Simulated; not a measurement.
# Where V_F puts its levels in the gap of CaF2 (Fm-3m)

Charge states of V_F in CaF2 (Fm-3m), set against the band edges. Model: a cell of 384 host atoms with 1 F taken out.

Main program and level: unnamed code; place-levels on PBEsol runs: charge-transition levels and formation energies with image-charge correction and potential alignment at the atomic sites; PAW set soft_1.

## 1. Starting point

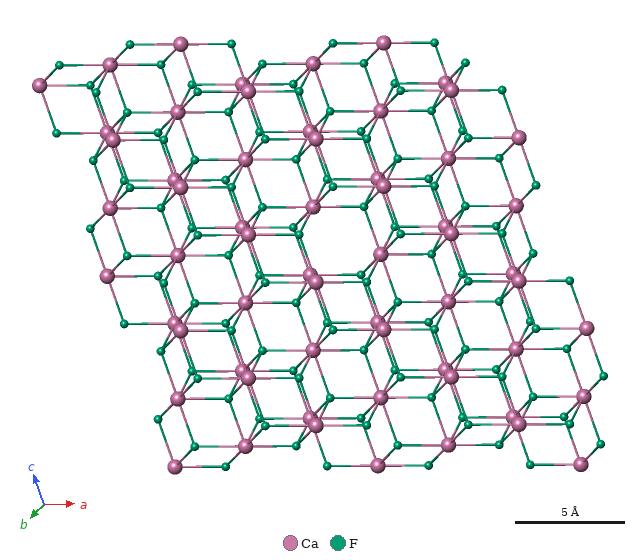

The starting structure, seen in part (calcium pink, fluorine teal). Drawn is a slice 6 Å thick, seen along the normal of the ac plane.

The cell holds 383 atoms: 128 Ca and 255 F. Its edges and angles: a = 18.776 Å, b = 18.776 Å, c = 18.776 Å, α = 109.5°, β = 109.5°, γ = 109.5°. It derives from CaF2 (space group Fm-3m). Nearest the centre at fractional (0.500, 0.500, 0.375): Ca293 at 2.35 Å, Ca290 at 2.35 Å, Ca336 at 2.35 Å, Ca16 at 2.35 Å, F125 at 2.71 Å, F32 at 2.71 Å, F212 at 2.71 Å, F310 at 2.71 Å.

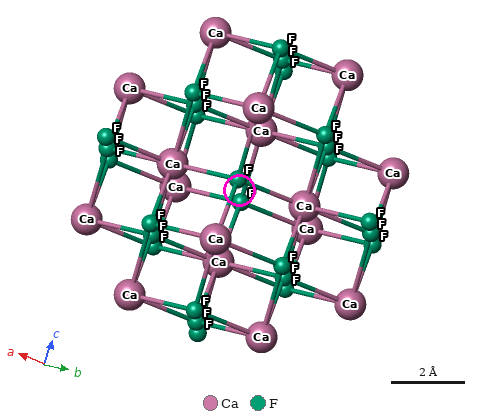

The atoms within 5 Å of the centre. A ring marks the centre wherever it is empty.

Known beforehand: the electronic dielectric constant, 2.32, and the static one, 8.08, computed on the host (DFPT, PBEsol).

The cell's shortest repeat is 18.8 Å.

## 2. Charge states

Levels follow from differences of total energies between charge states, each relaxed by itself.

Each atom starts 0.04 Å or so off its site in a random direction: a symmetric start keeps its symmetry, and would miss off-centre moves and Jahn–Teller distortions. Forces are taken at the zone centre alone. The cell holds 1 electron fewer than the neutral one, with a uniform background that keeps it neutral on the whole.

One state's input; the others differ in charge, spin, start and seed, and in occupations where the table says so.

Contents of qp1.relax/input.yaml:

```yaml
crystal:
  lattice:
    - [-5.42030279, 5.42030279, 5.42030279]
    - [5.42030279, -5.42030279, 5.42030279]
    - [5.42030279, 5.42030279, -5.42030279]
  atoms:
    - { symbol: Ca, position: [0.0, 0.0, 0.0] }
    - { symbol: Ca, position: [0.0, 0.25, 0.75] }
    - { symbol: Ca, position: [0.0, 0.5, 0.5] }
    - { symbol: Ca, position: [0.0, 0.75, 0.25] }
    - { symbol: Ca, position: [0.25, 0.0, 0.75] }
    - { symbol: Ca, position: [0.25, 0.25, 0.5] }
    - { symbol: Ca, position: [0.25, 0.5, 0.25] }
    - { symbol: Ca, position: [0.25, 0.75, 0.0] }
    - { symbol: Ca, position: [0.5, 0.0, 0.5] }
    - { symbol: Ca, position: [0.5, 0.25, 0.25] }
    - { symbol: Ca, position: [0.5, 0.5, 0.0] }
    - { symbol: Ca, position: [0.5, 0.75, 0.75] }
    - { symbol: Ca, position: [0.75, 0.0, 0.25] }
    - { symbol: Ca, position: [0.75, 0.25, 0.0] }
    - { symbol: Ca, position: [0.75, 0.5, 0.75] }
    - { symbol: Ca, position: [0.75, 0.75, 0.5] }
    - { symbol: F, position: [0.0, 0.0, 0.25] }
    - { symbol: F, position: [0.0, 0.25, 0.0] }
    - { symbol: F, position: [0.0, 0.5, 0.75] }
    - { symbol: F, position: [0.0, 0.75, 0.5] }
    - { symbol: F, position: [0.25, 0.0, 0.0] }
    - { symbol: F, position: [0.25, 0.25, 0.75] }
    - { symbol: F, position: [0.25, 0.5, 0.5] }
    - { symbol: F, position: [0.25, 0.75, 0.25] }
    - { symbol: F, position: [0.5, 0.0, 0.75] }
    - { symbol: F, position: [0.5, 0.25, 0.5] }
    - { symbol: F, position: [0.5, 0.5, 0.25] }
    - { symbol: F, position: [0.5, 0.75, 0.0] }
    - { symbol: F, position: [0.75, 0.0, 0.5] }
    - { symbol: F, position: [0.75, 0.25, 0.25] }
    - { symbol: F, position: [0.75, 0.5, 0.0] }
    - { symbol: F, position: [0.75, 0.75, 0.75] }
    - { symbol: F, position: [0.0, 0.0, 0.75] }
    - { symbol: F, position: [0.0, 0.25, 0.5] }
    - { symbol: F, position: [0.0, 0.5, 0.25] }
    - { symbol: F, position: [0.0, 0.75, 0.0] }
    - { symbol: F, position: [0.25, 0.0, 0.5] }
    - { symbol: F, position: [0.25, 0.25, 0.25] }
    - { symbol: F, position: [0.25, 0.5, 0.0] }
    - { symbol: F, position: [0.25, 0.75, 0.75] }
    - { symbol: F, position: [0.5, 0.0, 0.25] }
    - { symbol: F, position: [0.5, 0.25, 0.0] }
    - { symbol: F, position: [0.5, 0.5, 0.75] }
    - { symbol: F, position: [0.5, 0.75, 0.5] }
    - { symbol: F, position: [0.75, 0.0, 0.0] }
    - { symbol: F, position: [0.75, 0.25, 0.75] }
    - { symbol: F, position: [0.75, 0.5, 0.5] }
    - { symbol: F, position: [0.75, 0.75, 0.25] }
  supercell: [2, 2, 2]
  defects: [{ vacancy: 320 }]
total_charge: 1
basis:
  ecutwfc: 420
  xc_grid: 2
hamiltonian:
  xc: pbesol
  pseudopotentials: { kind: paw, paw: { folder: soft_1 }, xc_functional: pbe }
kpoints:
  mp_grid: { grid: [1, 1, 1] }
scf:
  occupations: { method: fixed }
  max_iter: 80
output:
  forces: true
  charged_corrections:
    epsilon: 2.32
    static_epsilon: 8.08
    defect_position: [0.5, 0.5, 0.375]
relax:
  f_tol: 0.02
  max_steps: 60
  random_displacement: { amplitude: 0.04, seed: 364 }
checkpoint:
  write: "../qp1.relax.run"
  compress: false
  write_wavefunctions: true
  write_every: 100000
```

On the command line:

```sh
$ dft run input.yaml --threads 32 --pin off --max-ram 84787MiB --backend cuda --events-out ev --progress --plain --runs-dir out --max-vram 78GiB
```

The energy is taken again at one point at (¼, ¼, ¼), on the same structure.

The run of this state that the levels use, under PBEsol:

Contents of qp1.quarter/input.yaml:

```yaml
crystal:
  checkpoint: "../qp1.relax.run"
  host: checkpoint
total_charge: 1
basis:
  ecutwfc: 420
  xc_grid: 2
hamiltonian:
  xc: pbesol
  pseudopotentials: { kind: paw, paw: { folder: soft_1 }, xc_functional: pbe }
kpoints:
  mp_grid: { grid: [1, 1, 1], shift: [0.25, 0.25, 0.25] }
scf:
  occupations: { method: fixed }
  max_iter: 80
output:
  forces: true
  charged_corrections:
    epsilon: 2.32
    static_epsilon: 8.08
    defect_position: [0.5, 0.5, 0.375]
  eigenvalues: true
  eigenstates: { localisation: true }
checkpoint:
  read: "../qp1.relax.run"
  write: "../qp1.quarter.run"
  compress: false
  write_wavefunctions: false
  write_every: 100000
```

Relaxations under PBEsol at the zone centre alone; times on 1 × NVIDIA GB200 with 32 threads of Arm Neoverse V2, shared host:

| charge | moment (μB) | occupations | outcome | steps | largest displacement against the far atoms (Å) | time |
| --- | --- | --- | --- | --- | --- | --- |
| 0 | 1 | fixed | converged | 4 | 0.03 | 23 s |
| +1 | 0 | fixed | converged | 4 | 0.25 | 15 s |

Single points under PBEsol at one point at (¼, ¼, ¼); times on 1 × NVIDIA GB200 with 32 threads of Arm Neoverse V2, shared host:

| charge | moment (μB) | occupations | outcome | time |
| --- | --- | --- | --- | --- |
| 0 | 1 | fixed | converged | 43 s |
| +1 | 0 | fixed | converged | 21 s |

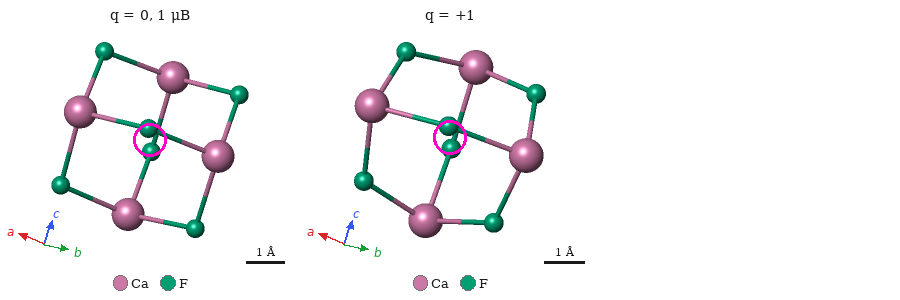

The structures near the centre after relaxation with PBEsol, by charge. A ring marks the centre wherever it is empty.

Distances (Å) from the ideal centre to the nearest atoms after relaxation with PBEsol:

| charge | moment (μB) | 1. | 2. | 3. | 4. | 5. | 6. |
| --- | --- | --- | --- | --- | --- | --- | --- |
| 0 | 1 | Ca 2.38 | Ca 2.38 | Ca 2.38 | Ca 2.38 | F 2.68 | F 2.68 |
| +1 | 0 | F 2.46 | F 2.46 | F 2.46 | F 2.46 | F 2.46 | F 2.46 |

## 3. Placing the levels, PBEsol, the zone centre alone

qp1.gamma/input.yaml, as its differences from qp1.quarter/input.yaml of step 2:

```diff
@@ -11,3 +11,3 @@
 kpoints:
-  mp_grid: { grid: [1, 1, 1], shift: [0.25, 0.25, 0.25] }
+  mp_grid: { grid: [1, 1, 1] }
 scf:
@@ -22,6 +22,5 @@
   eigenvalues: true
-  eigenstates: { localisation: true }
 checkpoint:
   read: "../qp1.relax.run"
-  write: "../qp1.quarter.run"
+  write: "../qp1.gamma.run"
   compress: false
```

Wall time 4.2 s (1 × NVIDIA GB200 with 32 threads of Arm Neoverse V2, shared host); peak memory 3.6 GiB.

Contents of levels.gamma.yaml:

```yaml
host:
  run: host.gamma.run
states: [q0_M1.gamma.run, qp1.gamma.run]
geometry_from:
  q0_M1.gamma.run: q0_M1.relax.run
  qp1.gamma.run: qp1.relax.run
chemical_potentials:
  F:
    energy: -797.650638
    dataset: "<sha256 of the dataset>"
```

On the command line:

```sh
$ dft place-levels levels.gamma.yaml -- --threads 32 --pin off --max-ram 84787MiB --backend cuda --max-vram 78GiB
```

Numbers of over 12 decimals in the logs are rounded to 6 here.

Log:

```text
(+1/0) 6.029 eV above the valence edge, 1.217 eV under the conduction edge
formation energy of charge +1: +0.574 eV with the Fermi level at the valence edge
formation energy of charge 0: +6.603 eV with the Fermi level at the valence edge
  edges by pbesol, gap 7.246 eV; the host is sampled to repeats of 18.78 Å
[... the lines on each state left out ...]
```

The job ended after 0.7 s (32 threads).

Under PBEsol the gap is 7.25 eV, (+1/0) 6.03 eV.

## 4. place-levels, PBEsol, one point at (¼, ¼, ¼)

A charged cell interacts with its images and the background, and its potential has another zero than the host's. place-levels removes the first by a point-charge model, screened by the static dielectric constant since the ions have relaxed around the charge, and the second by comparing potentials at atoms far from the defect.

The host is a run of the defect-free crystal in the same cutoffs, grids and k-points, so that basis and sampling errors cancel in part in the differences. The host is run in a cell of 48 atoms on a matching mesh. Its band edges are searched through the zone by a band path, so the gap is smaller than, or equal to, that on the mesh. Chemical potentials are energies per atom of F (F2 molecule), run with the same functional and cutoff.

Contents of levels.quarter.yaml:

```yaml
host:
  run: host.quarter.run
states: [q0_M1.quarter.run, qp1.quarter.run]
geometry_from:
  q0_M1.quarter.run: q0_M1.relax.run
  qp1.quarter.run: qp1.relax.run
chemical_potentials:
  F:
    energy: -797.650638
    dataset: "<sha256 of the dataset>"
```

On the command line:

```sh
$ dft place-levels levels.quarter.yaml -- --threads 32 --pin off --max-ram 84787MiB --backend cuda --max-vram 78GiB
```

Log:

```text
(+1/0) 6.030 eV above the valence edge, 1.215 eV under the conduction edge
formation energy of charge +1: +0.574 eV with the Fermi level at the valence edge
formation energy of charge 0: +6.604 eV with the Fermi level at the valence edge
  edges by pbesol, gap 7.246 eV; the host is sampled to repeats of 30.66 Å
  the defect's cells are sampled to repeats of 30.66 Å, like sampling
  charge +1: -434520.0519 eV with its correction of +0.130 eV, at epsilon 8.08, aligned at sites: -0.0198 eV, mean over 133 atomic sites at or beyond 9.39 Å from the defect at [0.5000, 0.5000, 0.3750], with +0.000000 for the charge's moments and without [...]
  charge 0: +0.000 eV for its dipole among its images, +0.000 omitted
  of states[1] (qp1.quarter.run): how wide its charge is, is not read beside other atoms or cores, and a band state would take no correction. [...]
  of states[0] (q0_M1.quarter.run): stability_check_not_made
```

It took 0.72 s on 32 threads.

Under PBEsol the gap is 7.25 eV, (+1/0) 6.03 eV; the stage before (PBEsol, at other k-points) gave a gap of 7.25 eV and levels within 0.00 eV of these.

Levels between the charges placed, in eV above the valence top:

|  | gap (eV) | (+1/0) |
| --- | --- | --- |
| PBEsol | 7.25 | 6.03 |

Corrections by state:

| charge | moment (μB) | image terms and alignment (eV) | band filling (eV) | ε used | over the lowest of its charge, as the program ranks them, band filling apart (eV) |
| --- | --- | --- | --- | --- | --- |
| +1 | 0.0 | 0.130 | - | 8.08 | 0.000 |
| 0 | 1.0 | 0.000 | - | - | 0.000 |

From the program's caveats on the states, each cut to its opening words:

- charge +1: how wide its charge is, is not read beside other atoms or cores, and a band state would take no correction
- charge 0 (1 μB): flagged: stability check not made

The host's formation energy from the elements is -3.955 eV per atom; it sets how far the chemical potentials can move.

Limit set by the element alone; other compounds of these elements are not counted. Chemical potentials from the elements' reference states: Ca 0.00 eV, F -5.93 eV. Formation energies (Ca-rich), with the Fermi level at the valence top and at the conduction bottom (gap 7.25 eV):

| charge | at valence top (eV) | at conduction bottom (eV) | correction included (eV) |
| --- | --- | --- | --- |
| +1 | -5.36 | 1.89 | 0.13 |
| 0 | 0.67 | 0.67 | 0.00 |

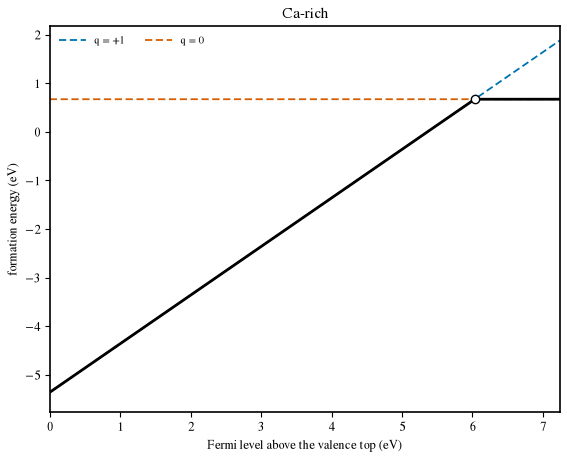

Formation energy against Fermi level; the thick line follows the lowest charge state and circles mark the transition levels.

Limit set by the element alone; other compounds of these elements are not counted. Chemical potentials from the elements' reference states: F 0.00 eV, Ca -11.86 eV. Formation energy by charge state (F-rich; gap 7.25 eV):

| charge | at valence top (eV) | at conduction bottom (eV) | correction included (eV) |
| --- | --- | --- | --- |
| +1 | 0.57 | 7.82 | 0.13 |
| 0 | 6.60 | 6.60 | 0.00 |

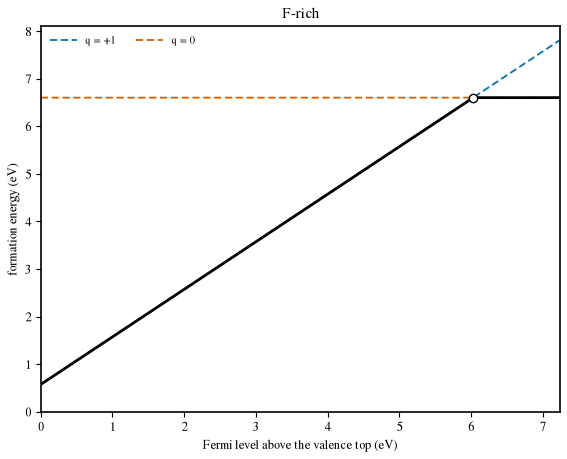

Formation energy against Fermi level; the thick line follows the lowest charge state and circles mark the transition levels.

The charge transition levels (eV, zero at the valence-band top of the host):

|  | conduction bottom | valence top |
| --- | --- | --- |
| V_F | 7.25 | 0.00 |

|  | level | energy (eV) |
| --- | --- | --- |
| V_F | (+1/0) | 6.03 |

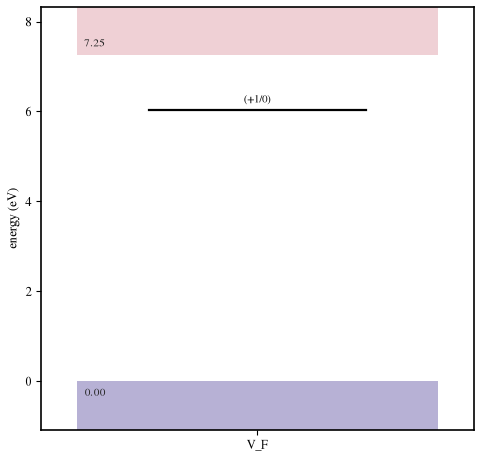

Charge transition levels. Shaded: valence and conduction bands.

## 5. The ladder

Levels between neighbouring charges, in eV above each run's own valence top:

|  | gap (eV) | (+1/0) | GPU time a state at this stage (restarts are quicker than cold starts) |
| --- | --- | --- | --- |
| PBEsol, zone centre alone | 7.25 | 6.03 | 5.4 s |
| PBEsol, (¼, ¼, ¼) | 7.25 | 6.03 | 32 s |

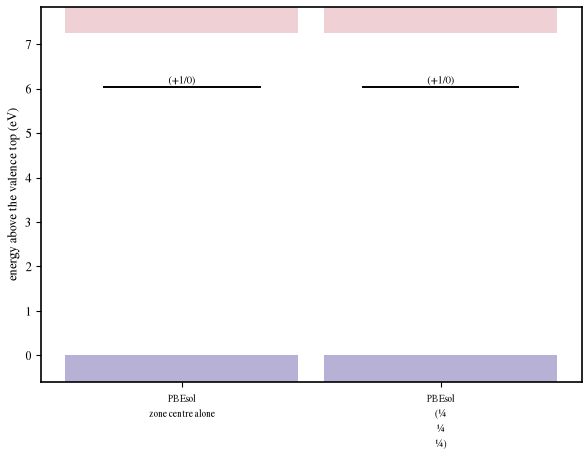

Levels between stable charges at each rung, each against its own band edges (shaded).

## 6. Outcome

| Quantity | Value |
| --- | --- |
| gap of the host | 7.25 eV (PBEsol) |
| level (plus 1/0) | 6.03 eV above the valence top |
| lowest of the charges placed, just above the valence top (0.02 eV) | +1 |
| lowest of the charges placed, just below the conduction bottom (0.02 eV) | 0 |
| lowest formation energy at mid-gap of the charges run, Ca-rich | -1.74 eV |
| lowest formation energy at mid-gap of the charges run, F-rich | 4.20 eV |

What this shows: Of the charges placed (0 and +1), the lowest changes at 6.03 eV (+1/0) above the valence top, in a gap of 7.25 eV. Charges above +1 and below 0 were not placed, so these runs say nothing of levels that involve them. States placed: +1 at 0 μB; 0 at 1 μB. Other spin states or structures, where not listed, weren't placed. Limits: one k-point off the zone centre stands for the whole zone; PBEsol makes the gap too small and tends to spread out bound carriers; where a gas molecule sets a chemical potential or the host's formation energy, its binding is uncorrected.

[Logs are printed without paths, hosts, clocks, repeated set-up lines and the standing remarks that a program may print on its own settings, such as how far it seeks lower states.]

[Hosts, paths, dates, database ids (printed as entryN), source tags and the programs' standing remarks are cut or masked in the printed files.]

[Where a table of states has a column of steps, it counts the stored structures, which are thinned; the runs took as many ionic steps or more.]

[A defect's name tells the site on which it was built; relaxed atoms can leave that site.]

[For some hosts the program warned that the k-mesh of the response run may be too coarse for force constants and the static dielectric constant; such warnings are not shown here.]
